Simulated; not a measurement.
# Run report: CsO$_{2}$, single-point calculation

CsO$_{2}$ (I4/mmm, 3 atoms in the cell), computed with DFT PBE, scalar-relativistic, plane waves, PAW, no spin polarisation.

The structure derives from an entry of the Crystallography Open Database. Figures and captions count atoms from 1; the log counts them from 0 in places.

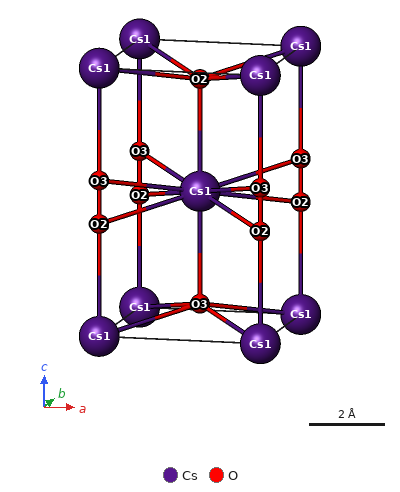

**Figure 1.** The structure (ball-and-stick view of the cell 2 times as large as that of the calculation, set on its symmetry axes, seen slightly off an axis; atoms are numbered from 1 in the order of the input).

## Input file
```yaml
crystal:
  lattice:
    - [4.477, 0.0, 0.0]
    - [0.0, 4.477, 0.0]
    - [-2.2385, -2.2385, 3.675]
  atoms:
    - { symbol: Cs, position: [0.0, 0.0, 0.0] }
    - { symbol: O, position: [0.4189, 0.4189, 0.8378] }
    - { symbol: O, position: [0.5811, 0.5811, 0.1622] }
basis:
  ecutwfc: 420
  fft_grid_basis: typed
kpoints:
  mp_grid: { grid: [8, 8, 8] }
hamiltonian:
  xc: pbe
  pseudopotentials: { kind: paw }
scf:
  occupations: { method: gaussian, width: 0.05 }
  n_extra_bands: 6
output:
  forces: true
  stress: false
  eigenvalues: true
  bader: false
  write_density: false
  volumetric_format: npy
  band_densities:
    - { e_range: [-0.25, 0.25] }
    - { e_range: [-1.2, 0.0] }
    - { e_range: [0.0, 1.2] }
    - { e_range: [-0.84, 0.16] }
    - { e_range: [-7.8, -6.41] }
    - { e_range: [-9.44, -8.21] }
    - { e_range: [-14.14, -13.88] }
  dos:
    e_range: [-30, 8]
    de: 0.02
    method: { smearing: { sigma: 0.03, scheme: gaussian } }
    projected: { site_lists: { Cs: [Cs], O: [O] } }
checkpoint:
  read: start.run
  write: ck
  compress: false
  write_wavefunctions: false
  write_every: 100000
```

Run on 1 thread of Arm Neoverse N1, 98 GiB of memory available, shared host.

Launch command:
```bash
dft run input.yaml --threads 1 --pin off --max-ram 2560MiB --backend cpu --events-out ev --progress --plain --runs-dir out
```

## Log
```
scf.n_extra_bands = 6 over 11 filled bands (N_el = 21.0): the run solves 17 bands
Engine: dft, aarch64-unknown-linux-gnu
Pseudopotentials: kind: paw
Pseudopotential: Cs, paw, valence charge 9, recommended cutoff 420 eV (normal), Cs.paw
Pseudopotential: O, paw, valence charge 6, recommended cutoff 420 eV (normal), O.paw
Functional definition: PBE
  parameter kappa = 0.804
  parameter beta = 0.06672455060314922
  exchange = pbe_x(kappa = kappa, mu = beta*pi^2/3)
  correlation = pbe_c(beta = beta)
Crystal: 3 atoms, lattice volume = 73.660 Å³
Basis set: ecut = 420 eV, 1461 PW (Γ), exchange–correlation on 60×60×72 points (8 copies of the dense FFT grid, shifted against one another)
Bands: 17, of which v1, the nominal top of the filled ones, is band 11 counted from 1 (10 counted from 0)
Symmetry: 16 space group operations
Space group: I4/mmm (ITA 139), of the structure as read, at distance tolerance 4.2e-5 Å
k-points: 59 of 512
Non-local potential: Cs, projectors of the file, l = 0: 3, l = 1: 2, l = 2: 2, l = 3: 2
Non-local potential: O, projectors of the file, l = 0: 2, l = 1: 2, l = 2: 1
PAW form: soft (Blöchl's): semilocal exchange-correlation on the pseudo side does not see the compensation charge
PAW one-centre angular grid: Cs, 194 points (default); XC on 64 Gauss nodes
PAW one-centre angular grid: O, 110 points (default); XC on 64 Gauss nodes
Initial density: read from a saved state, or passed on in memory by an earlier SCF of this step, an earlier step, the calling program or the single point that the run made first
Stability of the state it starts from, as read at its close in the unpolarized treatment: not read negative (Ritz values of 1 − χ₀K, real part plus size of imaginary part, from 0.97 to 1.6, by its mixing steps under the symmetry group of the SCF that read it)
Initial wavefunctions: pseudopotential atomic-orbital guess
Functional: x = pbe(κ = 0.804, μ = 0.2195149727645171), c = pbe(β = 0.06672455060314922)
iter 1 solved again at ethr=9.45e-7 eV; its pass at ethr=3.10e-3 eV (dr2=1.98e-4 eV) is discarded
SCF iter   1: F=—  HF=-6802.501537 eV  |F-HF|=—  |Δ(HF+E_count)|=         —  Δρ=8.96e-6  dr2=3.79e-8  ethr=9.45e-7  ⟨swp⟩=2.7  Hψ=8471  notcnv=0
eigensolver tolerance schedule: the retry pair's looser diagonalisation over-reported the residual by 5229.57 of it (diagonalisation noise at an unbounded share of the residual, at the tolerance the schedule requests for it); recorded, not acted on — ethr = c·dr2/N_el stays at c = 1.0e-1
preconditioner: auto → LDOS  [metal: Δε(μ)=0.006 eV  Ē_g=12.825 eV  σ=0.050 eV  W_gap=0.07  n_scr=14 (ndim 8)  ℏωp=17.8 eV  f_vac=0.094  D(μ)=10.88/eV (n_scr^D=170)  β→1.0]
SCF iter   2: F=—  HF=-6802.501536 eV  |F-HF|=—  |Δ(HF+E_count)|=   5.14e-7  Δρ=4.10e-6  dr2=6.26e-9  ethr=1.81e-10  ⟨swp⟩=7.6  Hψ=5157  notcnv=0
SCF iter   3: F=-6802.501536 eV  HF=-6802.501536 eV  |F-HF|=7.45e-10  |Δ(HF+E_count)|=  5.27e-10  Δρ=7.25e-7  dr2=5.24e-10  ethr=2.98e-11  ⟨swp⟩=2.0  Hψ=3027  notcnv=0
SCF 1 converged in 3 iterations: F = -6802.501536 eV  dr2 = 5.24e-10
  greatest PAW one-centre occupation: 0.924 electrons in one spin orbital (limit 2), on the Cs atom at site 0 (counted from 0), in its partial waves of l = 0
SCF converged after 3 iterations
Free energy (F): -6802.501536 eV
Harris-Foulkes:  -6802.501536 eV  (|F-HF|=7.45e-10)
Internal energy: -6802.487942 eV  (E = F + TS)
E sigma→0 (E₀):  -6802.494739 eV
Entropy (-TS):   -0.013594 eV (-4.531 meV/atom)
Fermi energy:    4.855706 eV
--- Per-component energies (eV) ---
  E_band       = -118.223588
  E_kinetic    = 494.203595
  E_local      = -1303.353041  (includes V_loc(G=0)·N_el)
  E_nonlocal   = 128.395439
  E_hartree    = 483.832855
  E_xc         = -320.731714
  E_vxc        = -313.086709  (∫ρ·V_xc dr)
  E_paw        = -5382.809730  (= ΣΔE_a)
  E_vpaw       = -92.052961  (= ΣTr[D̂ρ^β])
  E_aug_tail   = 0.004905  (compensation charges beyond the density's cutoff)
  E_ewald      = -902.030251
  E_smearing   = -0.013594  (= −TS)
  E_closure    = -0.000000  (closes the sum)
  Σ components = -6802.501536   (vs F -6802.501536, Δ=0.00e0)
--- Forces (eV/Å), atoms counted from 1 ---
  atom   1  Cs    -0.00000000     0.00000000     0.00000000
  atom   2  O      0.00000000     0.00000000    -9.20553310
  atom   3  O      0.00000000     0.00000000     9.20553310
  max |Σ_I F_I| component: 1.97e-31 eV/Å
--- Band table (eV; the first three rows and the last of 59) ---
  k-point 0: bands = ["-21.9997", "-16.7869", "-9.0535", "-3.7611", "-3.7611", "-3.3812", "-2.9108", "-1.9343", "-1.9343", "4.5131", "4.5131", "7.7752", "9.0712", "10.7411", "11.1799", "11.1799", "11.4302"]
  k-point 1: bands = ["-21.9977", "-16.7842", "-9.0573", "-3.8336", "-3.7989", "-3.7989", "-2.4210", "-1.9146", "-1.9146", "4.5973", "4.5973", "7.9056", "8.8136", "10.4324", "11.2554", "11.2554", "11.5189"]
  k-point 2: bands = ["-21.9932", "-16.7759", "-9.1038", "-4.0812", "-3.8878", "-3.8878", "-2.1239", "-1.8653", "-1.8653", "4.7811", "4.7811", "8.3451", "8.3486", "10.1647", "11.5713", "11.5713", "11.7558"]
  k-point 58: bands = ["-21.9811", "-16.7415", "-9.0750", "-4.4057", "-4.4057", "-4.0270", "-2.1075", "-1.6555", "-1.6555", "4.5228", "4.5228", "9.9425", "9.9425", "10.3130", "10.8015", "13.5123", "13.7204"]
--- Band densities, each state counted as filled ---
  window                                       electrons  max residual (eV)  cut levels
  e_range: [-0.25, 0.25]                        2.937500             3.1e-5           0
  e_range: [-1.2, 0]                            3.015625             1.5e-6           0
  e_range: [0, 1.2]                             0.984375             3.1e-5           0
  e_range: [-0.84, 0.16]                        4.000000             3.1e-5           0
  e_range: [-7.8, -6.41]                        6.000000             2.3e-6           0
  e_range: [-9.44, -8.21]                       6.000000             2.3e-6           0
  e_range: [-14.14, -13.88]                     2.000000             2.1e-6           0
```

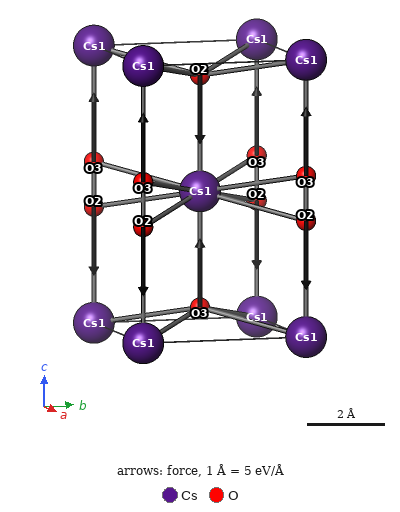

**Figure 2.** Forces on the atoms as black arrows (ball-and-stick view of the cell 2 times as large as that of the calculation, set on its symmetry axes, seen slightly off an axis; atoms are numbered from 1 in the order of the input). The largest act on O2, O3 (9.21 eV/Å). The geometry is not a stationary point of this energy.

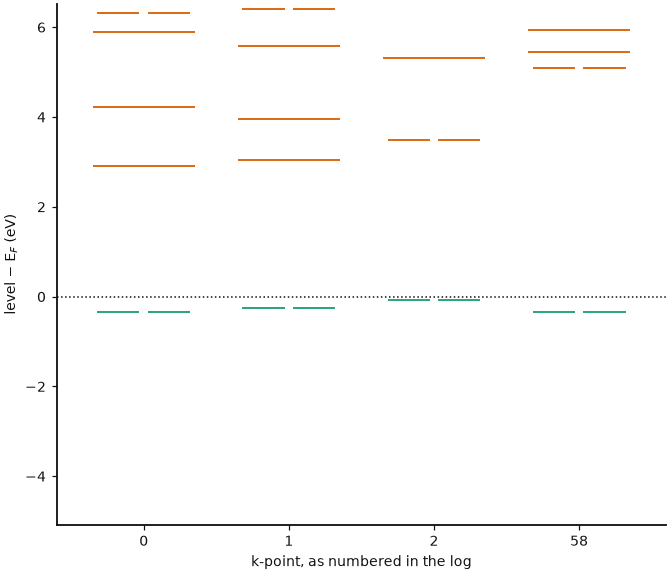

**Figure 3.** Kohn–Sham levels near the Fermi level (dotted) at the few k-points that the log prints; levels within 0.02 eV of each other stand side by side. The system is metallic on the full mesh.

## Summary

```tsv
quantity	value
outcome	converged
space group (tolerance 0.01 Å)	I4/mmm (139)
electrons treated	21
free energy	−6802.5015 eV
Fermi energy	4.856 eV
gap on the k-point mesh	none (metallic)
largest force (length of the vector)	9.206 eV/Å
wall time	8.7 s
peak memory	0.35 GiB
```

## Notes

The cell holds an odd number of electrons but the run has no spin polarisation, so it comes out as a metal.
